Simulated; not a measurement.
# CrAu2: one candidate of a structure search, part 2 of 4

Aim: relax a trial structure of CrAu2 and see where it ends.

DFT PBE, scalar-relativistic, plane waves, PAW. Earlier steps stand in the parts before.

## Step 3: Rough relaxation on the coarse mesh

input.yaml: that of step 2 with these lines changed.

```diff
@@ -28 +28,6 @@
   spin_polarized: true
+relax:
+  adjacent_minimum: "off"
+  f_tol: 0.04
+  max_steps: 70
+  cell: { stress_tol: 0.4 }
```

Started as:

```bash
$ dft run input.yaml --threads 1 --pin off --max-ram 2560MiB --backend cpu --events-out ev --progress --plain --runs-dir out
```

Log:

```text
Warning: RAYON_NUM_THREADS=1 ignored (pool sized by the plan → 1); use --threads N
Engine: dft, aarch64-unknown-linux-gnu
Pseudopotentials: kind: paw
Pseudopotential: Cr, paw, valence charge 14, recommended cutoff 420 eV (normal), Cr.paw
Pseudopotential: Au, paw, valence charge 19, recommended cutoff 420 eV (normal), Au.paw
Functional definition: PBE
  parameter kappa = 0.804
  parameter beta = 0.06672455060314922
  exchange = pbe_x(kappa = kappa, mu = beta*pi^2/3)
  correlation = pbe_c(beta = beta)
Crystal: 6 atoms, lattice volume = 138.526 Å³
Basis set: ecut = 420 eV, 2695 PW (Γ), exchange–correlation on 48×48×240 points (8 copies of the dense FFT grid, shifted against one another)
Bands: 66, of which v1, the nominal top of the filled ones, is band 52 counted from 1 (51 counted from 0)
Symmetry: 12 space group operations
Space group: P-6m2 (ITA 187), of the structure as read, at distance tolerance 5.2e-5 Å
Magnetic group: BNS 194.267 (UNI 1497), of the structure as read, at distance tolerance 5.2e-5 Å
k-points: 7 of 36 (time reversal used)
Non-local potential: Cr, projectors of the file, l = 0: 3, l = 1: 2, l = 2: 3, l = 3: 1
Non-local potential: Au, projectors of the file, l = 0: 3, l = 1: 2, l = 2: 2, l = 3: 1
PAW form: soft (Blöchl's): semilocal exchange-correlation on the pseudo side does not see the compensation charge
PAW one-centre angular grid: Cr, 590 points (default); XC on 64 Gauss nodes
PAW one-centre angular grid: Au, 590 points (default); XC on 64 Gauss nodes
Initial density: superposition of atomic densities (chi_scale 0.1, normalization cell, long waves kept (reshape's long-wave potential 0.25 eV rms))
Starting moments: Σ|m| = 6 μB on 2 of 6 sites
Starting magnetic order: antiferromagnet; an inversion exchanges its spin sublattices: spin-degenerate at every k-point
Initial wavefunctions: pseudopotential atomic-orbital guess
Functional: x = pbe(κ = 0.804, μ = 0.2195149727645171), c = pbe(β = 0.06672455060314922)
SCF iter   1: F=—  HF=-59355.934039 eV  |F-HF|=—  |Δ(HF+E_count)|=         —  Δρ=8.77e-2 (↑8.77e-2 ↓8.77e-2)  dr2=9.76e1  dr2_m=3.35e-1  M=0.000 μB ∫|m|=6.493 μB  β_m=0.30  ethr=3.10e-3  ⟨swp⟩=8.0  Hψ=3693  notcnv=0  defer=12
preconditioner: auto → none  [metal: Δε(μ)=0.019 eV  Ē_g=7.629 eV  σ=0.100 eV  W_gap=0.10  n_scr=54 (ndim 8)  ℏωp=23.6 eV  f_vac=0.292  D(μ)=10.53/eV (n_scr^D=108)  sad-step TF]
SCF iter   2: F=—  HF=-59347.654359 eV  |F-HF|=—  |Δ(HF+E_count)|=    8.28e0  Δρ=3.99e-2 (↑3.98e-2 ↓3.99e-2)  dr2=1.26e1  dr2_m=1.65e-1  M=0.000 μB ∫|m|=5.574 μB  β_m=0.30  ethr=3.10e-3  ⟨swp⟩=4.6  Hψ=2495  notcnv=0  defer=82
SCF iter   3: F=—  HF=-59344.474055 eV  |F-HF|=—  |Δ(HF+E_count)|=    3.18e0  Δρ=1.43e-2 (↑1.40e-2 ↓1.43e-2)  dr2=5.11e-1  dr2_m=1.11e-1  M=-0.006 μB ∫|m|=6.428 μB  β_m=0.30  ethr=3.10e-3  ⟨swp⟩=3.1  Hψ=1942  notcnv=0  defer=72
SCF iter   4: F=—  HF=-59344.519057 eV  |F-HF|=—  |Δ(HF+E_count)|=   4.50e-2  Δρ=2.10e-2 (↑2.10e-2 ↓1.06e-2)  dr2=6.95e0  dr2_m=1.26e-1  M=0.305 μB ∫|m|=6.384 μB  β_m=0.30  ethr=4.91e-4  ⟨swp⟩=2.1  Hψ=1477  notcnv=0  defer=76
SCF iter   5: F=—  HF=-59346.559084 eV  |F-HF|=—  |Δ(HF+E_count)|=    2.04e0  Δρ=8.79e-2 (↑8.79e-2 ↓5.23e-2)  dr2=1.72e2  dr2_m=1.69e0  M=-1.424 μB ∫|m|=4.759 μB  β_m=0.30  ethr=4.91e-4  ⟨swp⟩=3.2  Hψ=1549  notcnv=0  defer=78
SCF iter   6: F=—  HF=-59344.465406 eV  |F-HF|=—  |Δ(HF+E_count)|=    2.09e0  Δρ=1.35e-2 (↑6.35e-3 ↓1.35e-2)  dr2=6.43e-1  dr2_m=1.03e-1  M=-0.276 μB ∫|m|=6.468 μB  β_m=0.30  ethr=4.91e-4  ⟨swp⟩=2.7  Hψ=1296  notcnv=0  defer=76
SCF iter   7: F=—  HF=-59344.523541 eV  |F-HF|=—  |Δ(HF+E_count)|=   5.81e-2  Δρ=1.30e-2 (↑1.30e-2 ↓8.58e-3)  dr2=1.40e0  dr2_m=1.03e-1  M=-0.039 μB ∫|m|=6.463 μB  β_m=0.30  ethr=4.91e-4  ⟨swp⟩=2.1  Hψ=1161  notcnv=0  defer=73
Mixer restart at iter 7: flushing history
spin-set hold released at iteration 7 (the charge has settled, or the pull on large starting moments outlasts its swing): the magnetisation degrees of freedom join the quasi-Newton model from the next iteration; the mixer history was flushed
SCF iter   8: F=—  HF=-59354.023649 eV  |F-HF|=—  |Δ(HF+E_count)|=    9.50e0  Δρ=1.75e-1 (↑1.75e-1 ↓6.41e-2)  dr2=6.30e2  dr2_m=5.21e0  M=-1.464 μB ∫|m|=2.636 μB  β_m=0.05  ethr=4.91e-4  ⟨swp⟩=4.1  Hψ=2678  notcnv=0  defer=70  recentre
SCF iter   9: F=—  HF=-59344.523532 eV  |F-HF|=—  |Δ(HF+E_count)|=    9.50e0  Δρ=1.30e-2 (↑1.30e-2 ↓7.43e-3)  dr2=1.09e0  dr2_m=1.04e-1  M=-0.045 μB ∫|m|=6.513 μB  β_m=0.03  ethr=4.91e-4  ⟨swp⟩=2.9  Hψ=1611  notcnv=0  defer=76
SCF iter  10: F=—  HF=-59344.519258 eV  |F-HF|=—  |Δ(HF+E_count)|=   4.27e-3  Δρ=8.84e-3 (↑7.05e-3 ↓8.84e-3)  dr2=7.35e-2  dr2_m=7.64e-2  M=-0.156 μB ∫|m|=6.588 μB  β_m=0.13  ethr=4.91e-4  ⟨swp⟩=1.1  Hψ=1071  notcnv=0  defer=70
SCF iter  11: F=—  HF=-59344.534451 eV  |F-HF|=—  |Δ(HF+E_count)|=   1.52e-2  Δρ=1.01e-2 (↑1.01e-2 ↓6.33e-3)  dr2=3.89e-1  dr2_m=7.63e-2  M=-0.072 μB ∫|m|=6.609 μB  β_m=0.02  ethr=7.07e-5  ⟨swp⟩=1.0  Hψ=872  notcnv=0  defer=70  recentre
SCF iter  12: F=—  HF=-59344.525512 eV  |F-HF|=—  |Δ(HF+E_count)|=   8.94e-3  Δρ=9.36e-3 (↑6.54e-3 ↓9.36e-3)  dr2=2.08e-1  dr2_m=7.79e-2  M=-0.141 μB ∫|m|=6.639 μB  β_m=0.03  ethr=7.07e-5  ⟨swp⟩=1.0  Hψ=842  notcnv=0  defer=70
SCF iter  13: F=—  HF=-59344.543663 eV  |F-HF|=—  |Δ(HF+E_count)|=   1.82e-2  Δρ=8.51e-3 (↑5.68e-3 ↓8.51e-3)  dr2=1.41e-1  dr2_m=6.22e-2  M=-0.112 μB ∫|m|=6.727 μB  β_m=0.09  ethr=7.07e-5  ⟨swp⟩=1.1  Hψ=1002  notcnv=0  defer=70
SCF iter  14: F=—  HF=-59344.584242 eV  |F-HF|=—  |Δ(HF+E_count)|=   4.06e-2  Δρ=7.90e-3 (↑3.23e-3 ↓7.90e-3)  dr2=8.58e-1  dr2_m=1.61e-2  M=-0.139 μB ∫|m|=6.792 μB  β_m=0.12  ethr=7.07e-5  ⟨swp⟩=1.9  Hψ=1174  notcnv=0  defer=73  recentre
SCF iter  15: F=—  HF=-59344.576722 eV  |F-HF|=—  |Δ(HF+E_count)|=   7.52e-3  Δρ=5.55e-3 (↑1.51e-3 ↓5.55e-3)  dr2=1.70e-1  dr2_m=1.48e-2  M=-0.057 μB ∫|m|=6.858 μB  β_m=0.12  ethr=7.07e-5  ⟨swp⟩=1.4  Hψ=877  notcnv=0  defer=73
SCF iter  16: F=—  HF=-59344.579839 eV  |F-HF|=—  |Δ(HF+E_count)|=   3.12e-3  Δρ=3.53e-3 (↑8.19e-4 ↓3.53e-3)  dr2=9.53e-2  dr2_m=4.63e-3  M=-0.039 μB ∫|m|=6.884 μB  β_m=0.56  ethr=7.07e-5  ⟨swp⟩=1.1  Hψ=844  notcnv=0  defer=73
SCF iter  17: F=—  HF=-59344.579699 eV  |F-HF|=—  |Δ(HF+E_count)|=   1.41e-4  Δρ=2.86e-3 (↑4.55e-4 ↓2.86e-3)  dr2=7.23e-2  dr2_m=2.46e-3  M=-0.042 μB ∫|m|=6.916 μB  β_m=0.57  ethr=7.07e-5  ⟨swp⟩=1.0  Hψ=842  notcnv=0  defer=73
SCF iter  18: F=—  HF=-59344.578347 eV  |F-HF|=—  |Δ(HF+E_count)|=   1.35e-3  Δρ=1.30e-3 (↑2.02e-4 ↓1.30e-3)  dr2=2.22e-2  dr2_m=6.22e-4  M=-0.028 μB ∫|m|=6.919 μB  β_m=0.57  ethr=6.95e-5  ⟨swp⟩=1.1  Hψ=876  notcnv=0  defer=73
SCF iter  19: F=—  HF=-59344.577983 eV  |F-HF|=—  |Δ(HF+E_count)|=   3.64e-4  Δρ=4.12e-4 (↑4.12e-4 ↓1.78e-4)  dr2=1.53e-3  dr2_m=4.88e-5  M=-0.009 μB ∫|m|=6.930 μB  β_m=0.49  ethr=2.14e-5  ⟨swp⟩=1.1  Hψ=902  notcnv=0  defer=73
SCF iter  20: F=—  HF=-59344.577884 eV  |F-HF|=—  |Δ(HF+E_count)|=   9.94e-5  Δρ=4.17e-4 (↑2.81e-4 ↓4.17e-4)  dr2=7.73e-4  dr2_m=1.03e-4  M=0.002 μB ∫|m|=6.930 μB  β_m=0.58  ethr=1.47e-6  ⟨swp⟩=2.1  Hψ=1211  notcnv=0  defer=73
SCF iter  21: F=—  HF=-59344.577934 eV  |F-HF|=—  |Δ(HF+E_count)|=   4.98e-5  Δρ=1.41e-4 (↑1.41e-4 ↓1.17e-4)  dr2=7.47e-4  dr2_m=5.38e-6  M=-0.005 μB ∫|m|=6.930 μB  β_m=0.46  ethr=7.43e-7  ⟨swp⟩=1.9  Hψ=1011  notcnv=0  defer=73
SCF iter  22: F=—  HF=-59344.577932 eV  |F-HF|=—  |Δ(HF+E_count)|=   1.57e-6  Δρ=3.20e-4 (↑3.20e-4 ↓2.31e-4)  dr2=1.71e-3  dr2_m=3.16e-5  M=-0.009 μB ∫|m|=6.929 μB  β_m=0.30  ethr=7.18e-7  ⟨swp⟩=1.8  Hψ=915  notcnv=0  defer=73  recentre
SCF iter  23: F=—  HF=-59344.577910 eV  |F-HF|=—  |Δ(HF+E_count)|=   2.22e-5  Δρ=2.22e-4 (↑2.22e-4 ↓1.08e-4)  dr2=4.82e-4  dr2_m=1.22e-5  M=0.004 μB ∫|m|=6.930 μB  β_m=0.20  ethr=7.18e-7  ⟨swp⟩=1.7  Hψ=888  notcnv=0  defer=73
SCF iter  24: F=—  HF=-59344.577897 eV  |F-HF|=—  |Δ(HF+E_count)|=   1.25e-5  Δρ=1.19e-4 (↑1.19e-4 ↓6.39e-5)  dr2=1.37e-4  dr2_m=4.03e-6  M=0.002 μB ∫|m|=6.930 μB  β_m=0.45  ethr=4.64e-7  ⟨swp⟩=1.0  Hψ=854  notcnv=0  defer=73
SCF iter  25: F=—  HF=-59344.577893 eV  |F-HF|=—  |Δ(HF+E_count)|=   4.30e-6  Δρ=4.57e-5 (↑4.57e-5 ↓1.73e-5)  dr2=1.62e-5  dr2_m=5.63e-7  M=0.001 μB ∫|m|=6.930 μB  β_m=0.38  ethr=1.32e-7  ⟨swp⟩=1.2  Hψ=841  notcnv=0  defer=73
SCF iter  26: F=—  HF=-59344.577715 eV  |F-HF|=—  |Δ(HF+E_count)|=   1.78e-4  Δρ=1.20e-5 (↑1.20e-5 ↓9.69e-6)  dr2=2.24e-6  dr2_m=6.56e-8  M=0.000 μB ∫|m|=6.930 μB  β_m=0.35  ethr=1.56e-8  ⟨swp⟩=1.9  Hψ=1067  notcnv=0  defer=73
SCF iter  27: F=—  HF=-59344.577715 eV  |F-HF|=—  |Δ(HF+E_count)|=   1.71e-8  Δρ=3.79e-6 (↑2.49e-6 ↓3.79e-6)  dr2=1.81e-7  dr2_m=6.00e-9  M=-0.000 μB ∫|m|=6.930 μB  β_m=0.33  ethr=2.15e-9  ⟨swp⟩=1.4  Hψ=847  notcnv=0  defer=73
SCF iter  28: F=—  HF=-59344.577715 eV  |F-HF|=—  |Δ(HF+E_count)|=   2.78e-9  Δρ=3.41e-6 (↑1.67e-6 ↓3.41e-6)  dr2=1.58e-7  dr2_m=3.05e-9  M=0.000 μB ∫|m|=6.930 μB  β_m=0.25  ethr=9.62e-11  ⟨swp⟩=12.4  Hψ=3521  notcnv=0
iter 29 did not close the SCF: its close was put off until two iterations running show no level that it waits for move by more than its bar (scf_convergence_deferred on its scf_iter line)
SCF iter  29: F=-59344.577715 eV  HF=-59344.577715 eV  |F-HF|=1.25e-8  |Δ(HF+E_count)|=   3.32e-9  Δρ=1.07e-6 (↑7.16e-7 ↓1.07e-6)  dr2=1.36e-8  dr2_m=4.73e-10  M=0.000 μB ∫|m|=6.930 μB  β_m=0.33  ethr=9.62e-11  ⟨swp⟩=1.6  Hψ=1832  notcnv=0
SCF iter  30: F=-59344.577715 eV  HF=-59344.577715 eV  |F-HF|=2.02e-9  |Δ(HF+E_count)|=  2.76e-10  Δρ=3.35e-7 (↑3.19e-7 ↓3.35e-7)  dr2=2.24e-9  dr2_m=8.30e-11  M=0.000 μB ∫|m|=6.930 μB  ethr=1.30e-11  ⟨swp⟩=1.0  Hψ=1828  notcnv=0
SCF 1 converged in 30 iterations: F = -59344.577715 eV  dr2 = 2.24e-9
relax step   1: F+E_penalty+E_count = -59344.57771479 eV  Δ(F+E_penalty+E_count) = +0.000e0 eV  max|allowed force component| = 6.214e0 eV/Å  Δτ_max = 0.0000 Å  P = +32.796 GPa  Ω = 138.526 Å³  (30 SCF iters, dr2 threshold 1.00e-7 eV, accepted)
[... from here on, the SCF cycles and remarks between the steps are left out ...]
relax step   2: F+E_penalty+E_count = -59348.81204848 eV  Δ(F+E_penalty+E_count) = -4.234e0 eV  max|allowed force component| = 1.393e0 eV/Å  Δτ_max = 0.1934 Å  P = +5.493 GPa  Ω = 152.428 Å³  energy of the carried Pulay correction = -5.254e-3 eV  (18 SCF iters, dr2 threshold 6.00e-7 eV, accepted)
relax step   3: F+E_penalty+E_count = -59349.46759350 eV  Δ(F+E_penalty+E_count) = -6.555e-1 eV  max|allowed force component| = 7.456e-1 eV/Å  Δτ_max = 0.1617 Å  P = +2.046 GPa  Ω = 141.291 Å³  energy of the carried Pulay correction = -1.087e-3 eV  (20 SCF iters, dr2 threshold 6.00e-7 eV, accepted)
relax step   4: F+E_penalty+E_count = -59349.86751019 eV  Δ(F+E_penalty+E_count) = -3.999e-1 eV  max|allowed force component| = 3.922e-1 eV/Å  Δτ_max = 0.1567 Å  P = +2.387 GPa  Ω = 129.924 Å³  energy of the carried Pulay correction = +3.524e-3 eV  (17 SCF iters, dr2 threshold 6.00e-7 eV, accepted)
relax step   5: F+E_penalty+E_count = -59350.03275122 eV  Δ(F+E_penalty+E_count) = -1.652e-1 eV  max|allowed force component| = 2.487e-1 eV/Å  Δτ_max = 0.1397 Å  P = -0.059 GPa  Ω = 124.725 Å³  energy of the carried Pulay correction = +5.765e-3 eV  (13 SCF iters, dr2 threshold 6.00e-7 eV, accepted)
relax step   6: F+E_penalty+E_count = -59350.21982329 eV  Δ(F+E_penalty+E_count) = -1.871e-1 eV  max|allowed force component| = 4.188e-1 eV/Å  Δτ_max = 0.1227 Å  P = +1.524 GPa  Ω = 115.710 Å³  energy of the carried Pulay correction = +9.870e-3 eV  (12 SCF iters, dr2 threshold 6.00e-7 eV, accepted)
relax step   7: F+E_penalty+E_count = -59350.46148379 eV  Δ(F+E_penalty+E_count) = -2.417e-1 eV  max|allowed force component| = 5.950e-1 eV/Å  Δτ_max = 0.0791 Å  P = +1.643 GPa  Ω = 111.257 Å³  energy of the carried Pulay correction = +1.201e-2 eV  (11 SCF iters, dr2 threshold 6.00e-7 eV, accepted)
relax step   8: F+E_penalty+E_count = -59350.63965236 eV  Δ(F+E_penalty+E_count) = -1.782e-1 eV  max|allowed force component| = 3.564e-1 eV/Å  Δτ_max = 0.1239 Å  P = +5.240 GPa  Ω = 104.081 Å³  energy of the carried Pulay correction = +1.562e-2 eV  (12 SCF iters, dr2 threshold 6.00e-7 eV, accepted)
relax step   9: F+E_penalty+E_count = -59350.70412575 eV  Δ(F+E_penalty+E_count) = -6.447e-2 eV  max|allowed force component| = 2.293e-1 eV/Å  Δτ_max = 0.0055 Å  P = +1.306 GPa  Ω = 107.830 Å³  energy of the carried Pulay correction = +1.371e-2 eV  (12 SCF iters, dr2 threshold 6.00e-7 eV, accepted)
relax step  10: F+E_penalty+E_count = -59350.71055116 eV  Δ(F+E_penalty+E_count) = -6.425e-3 eV  max|allowed force component| = 1.053e-1 eV/Å  Δτ_max = 0.0401 Å  P = -0.781 GPa  Ω = 108.894 Å³  energy of the carried Pulay correction = +1.317e-2 eV  (10 SCF iters, dr2 threshold 6.00e-7 eV, accepted)
relax step  11: F+E_penalty+E_count = -59350.71842017 eV  Δ(F+E_penalty+E_count) = -7.869e-3 eV  max|allowed force component| = 5.061e-2 eV/Å  Δτ_max = 0.0083 Å  P = +0.063 GPa  Ω = 108.281 Å³  energy of the carried Pulay correction = +1.348e-2 eV  (8 SCF iters, dr2 threshold 6.00e-7 eV, accepted)
relax step  12: F+E_penalty+E_count = -59350.71907879 eV  Δ(F+E_penalty+E_count) = -6.586e-4 eV  max|allowed force component| = 9.369e-5 eV/Å  Δτ_max = 0.0060 Å  P = -0.011 GPa  Ω = 108.433 Å³  energy of the carried Pulay correction = +1.340e-2 eV  (9 SCF iters, dr2 threshold 1.60e-7 eV, accepted)
relax step  13: F+E_penalty+E_count = -59350.71220735 eV  Δ(F+E_penalty+E_count) = +6.871e-3 eV  max|allowed force component| = 2.583e-4 eV/Å  Δτ_max = 0.0000 Å  P = -0.054 GPa  Ω = 108.433 Å³  stress off target by 5.62e-2 GPa  SCF on the basis re-selected at this cell (its energy is not comparable with the rows above)  (10 SCF iters)
basis re-selected at this cell: Δ(F+E_penalty+E_count) = +6.871e-3 eV, ΔP = -0.044 GPa vs the last step (what re-selecting the basis moved, of the pressure what is left beyond the Pulay correction that the steps carried, after the strain that the cell walked since its last selection, with what the two solves' SCF thresholds leave and, on support functions, any second-order correction that the steps lacked; it is no measure of the basis error at this ecutwfc). The dense FFT grid was sized anew with the basis: this SCF ran on 20×20×96 points, the steps before it on 24×24×120, so part of this shift can come from that change (see relax.cell in the input reference). This SCF's stress stands 5.62e-2 GPa from its target on what of the cell is left free (relax.cell.stress_tol is 4.00e-1 GPa) and its largest allowed force component is 2.58e-4 eV/Å (relax.f_tol is 4.00e-2 eV/Å): within both
SCF converged after 10 iterations
Magnetization: -0.0000 μB (52.0000 up, 52.0000 down)
Absolute magnetization: 7.8466 μB (∫|ρ↑−ρ↓|, with the PAW one-centre terms)
Spin contamination: 3.9690 ħ² per cell (⟨S²⟩ above its minimum at these occupations)
Per-site moments (μB) at R_I (Å): [(3.376918685168601, 1.1383089407905818), (-3.37693203498455, 1.138311986544466), (0.03231472311696977, 1.1383089407905818), (0.032314723116970465, 1.1383089407905818), (-0.03231312614104003, 1.1383119865444666), (-0.03231312614104051, 1.138311986544466)]
Free energy (F): -59350.712207 eV
Harris-Foulkes:  -59350.712207 eV  (|F-HF|=9.46e-11)
Internal energy: -59350.690002 eV  (E = F + TS)
E sigma→0 (E₀):  -59350.701105 eV
Entropy (-TS):   -0.022205 eV (-3.701 meV/atom)
Fermi energy:    16.494716 eV
--- Per-component energies (eV) ---
  E_band       = -1473.583705
  E_kinetic    = 3098.381594
  E_local      = -10755.291018  (includes V_loc(G=0)·N_el)
  E_nonlocal   = 462.116739
  E_hartree    = 4553.668753
  E_xc         = -1186.959933
  E_vxc        = -1451.043596  (∫ρ·V_xc dr)
  E_paw        = -41223.575156  (= ΣΔE_a)
  E_vpaw       = -1935.091586  (= ΣTr[D̂ρ^β])
  E_aug_tail   = 0.006443  (compensation charges beyond the density's cutoff)
  E_ewald      = -14299.037423
  E_smearing   = -0.022205  (= −TS)
  E_closure    = -0.000000  (closes the sum)
  Σ components = -59350.712207   (vs F -59350.712207, Δ=0.00e0)
--- Forces (eV/Å), atoms counted from 1 ---
  atom   1  Cr     0.00000000    -0.00000000     0.00000000
  atom   2  Cr    -0.00000000     0.00000000    -0.00000000
  atom   3  Au     0.00000000    -0.00000000     0.00025832
  atom   4  Au     0.00000000    -0.00000000    -0.00025832
  atom   5  Au    -0.00000000     0.00000000     0.00021668
  atom   6  Au    -0.00000000     0.00000000    -0.00021668
  max |Σ_I F_I| component: 6.94e-18 eV/Å
--- Stress (GPa, compression-positive) ---
       -0.056218      -0.000000      -0.000000
        0.000000      -0.056218      -0.000000
       -0.000000      -0.000000      -0.050538
  P = ⅓ Tr σ = -0.0543 GPa (-0.543 kbar)
--- Band table (eV; the first three rows and the last of 14) ---
  k-point 0 ↑: bands = ["-88.8008", "-88.8008", "-88.7699", "-88.7699", "-56.0182", "-52.5523", "-40.3417", "-40.3409", "-40.2515", "-40.2508", "-40.1372", "-40.1372", "-40.1372", "-40.1372", "-40.1116", "-40.1116", "-40.1115", "-40.1115", "-27.3375", "-27.3375", "-27.3286", "-23.9154", "-23.9154", "-23.9083", "8.0741", "8.7663", "8.9035", "9.6641", "10.5229", "11.0882", "11.2222", "12.3194", "12.3194", "12.3756", "12.3756", "12.4373", "12.4373", "12.4920", "12.4920", "13.0200", "13.2098", "13.2098", "13.2859", "13.2859", "13.4068", "13.7179", "13.7179", "13.8023", "13.8023", "14.9969", "15.4663", "15.4663", "16.3923", "16.4076", "16.4076", "17.2711", "18.4092", "18.4092", "19.5072", "19.5072", "20.3050", "22.9347", "26.0658", "29.7138", "31.1011", "31.1063"]
[... 3 lines left out ...]
--- Relaxed structure (12 steps of the walk, 12 accepted, 1 SCFs on fresh bases) ---
  F+E_penalty+E_count = -59350.71220735 eV   max|allowed force component| = 2.583e-4 eV/Å   (the final SCF, on the basis selected at the relaxed cell)
  cell:  # Å, volume = 108.4329 Å³
    - [2.952758460839803, -2.7145056472899258e-9, 0.0]
    - [-1.4763792280690706, 2.5571638396839607, 0.0]
    - [0.0, 0.0, 14.360662365079042]
  atoms:
    - { symbol: Cr, position: [0.6666666666666665, 0.3333333333333333, 0.25] }
    - { symbol: Cr, position: [0.33333333333333326, 0.6666666666666665, 0.75] }
    - { symbol: Au, position: [-8.67123347895155e-33, -1.835449570935042e-33, 0.40110535336128] }
    - { symbol: Au, position: [-2.3549744188491164e-32, -9.696603336647733e-33, 0.09889464663871997] }
    - { symbol: Au, position: [1.3987355018468827e-32, 4.5148518306796856e-33, 0.9011060072109298] }
    - { symbol: Au, position: [1.211514870403844e-32, 5.6361875738008065e-33, 0.5988939927890702] }
--- Löwdin populations: 6 sites ---
  site symbol       q [e]    m [muB]
     0     Cr     13.9030     3.7709
     1     Cr     13.9030    -3.7709
     2     Au     18.8283     0.0155
     3     Au     18.8283     0.0155
     4     Au     18.8283    -0.0155
     5     Au     18.8283    -0.0155
  spilling = 0.008468 (of n_electrons = 104.000000)
```

Run time: 2.9 min. Hardware: 1 thread of Arm Neoverse V2, shared host; peak memory 0.46 GiB.

Step by step:

| step | E - E(step 1) (eV/cell) | largest force component (eV/Å) | pressure (GPa) | volume (Å³) |
| --- | --- | --- | --- | --- |
| 1 | 0.0000 | 6.2137 | 32.80 | 138.53 |
| 2 | -4.2343 | 1.3928 | 5.49 | 152.43 |
| 3 | -4.8899 | 0.7456 | 2.05 | 141.29 |
| 4 | -5.2898 | 0.3922 | 2.39 | 129.92 |
| 5 | -5.4550 | 0.2487 | -0.06 | 124.72 |
| 6 | -5.6421 | 0.4188 | 1.52 | 115.71 |
| 7 | -5.8838 | 0.5950 | 1.64 | 111.26 |
| 8 | -6.0619 | 0.3564 | 5.24 | 104.08 |
| 9 | -6.1264 | 0.2293 | 1.31 | 107.83 |
| 10 | -6.1328 | 0.1053 | -0.78 | 108.89 |
| 11 | -6.1407 | 0.0506 | 0.06 | 108.28 |
| 12 | -6.1414 | 0.0001 | -0.01 | 108.43 |
| 13 | -6.1345 | 0.0003 | -0.05 | 108.43 |

Step 1 is the start. Step 13 repeats the geometry before it on a plane-wave basis chosen anew for that cell, so its energy need not be comparable with the rows above.

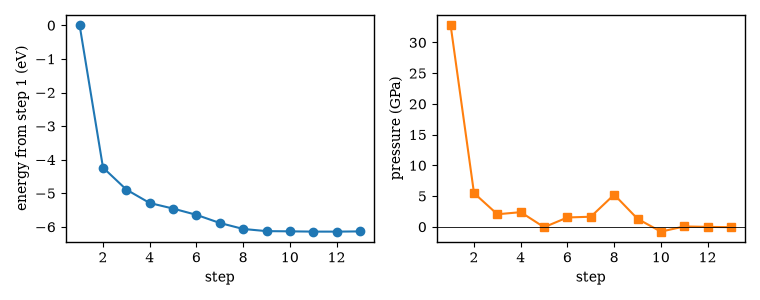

Energy and pressure along the relaxation.

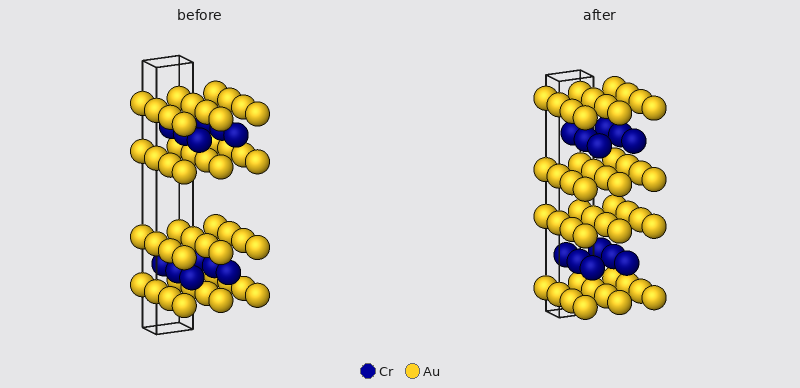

Before and after, at one scale.

|  | before | after | change |
| --- | --- | --- | --- |
| a (Å) | 3.140 | 2.953 | -6.0 % |
| b (Å) | 3.140 | 2.953 | -6.0 % |
| c (Å) | 16.222 | 14.361 | -11.5 % |
| volume (Å³/atom) | 23.09 | 18.07 | -21.7 % |
| shortest distance (Å) | 2.324 | 2.760 | +18.8 % |
| space group (0.01 Å) | P6_3/mmc | P6_3/mmc | same |

By site:

```tsv
atom	moment in the atom's sphere (μB)	Löwdin electrons
Cr1	3.38	13.90
Cr2	-3.38	13.90
Au3	0.03	18.83
Au4	0.03	18.83
Au5	-0.03	18.83
Au6	-0.03	18.83
```

The Löwdin counts miss 0.88 of the 104 electrons, which the atomic orbitals do not span, so they are no charges.

[end of part 2 of 4]
